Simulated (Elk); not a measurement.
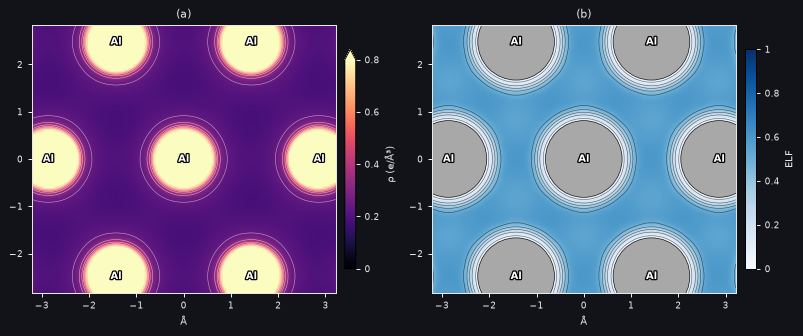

The picture shows: Al. (a) total electron density; (b) ELF on the (111) plane of the conventional cell. Grey discs cover the atomic cores in the ELF map.

Space group Fm-3m.

Level of theory: Kohn-Sham DFT of a periodic cell, PBEsol, APW+lo converged (Elk).

The calculation treats all electrons.

**Read the bonding off the picture.**

The section cuts through Al sites.
Al–Al (2.86 Å): ρ is about 0.2 e/Å³ halfway; the ELF reaches about 0.60 near the midpoint.
Between the atoms the lowest density in this plane is 0.18 e/Å³.

Time and hardware: the PBEsol single point behind this took 9.3 s of wall time on 4 threads of Arm Neoverse V1. Command: `OMP_NUM_THREADS=4 elk`. The host was shared with other jobs, which can slow a run.
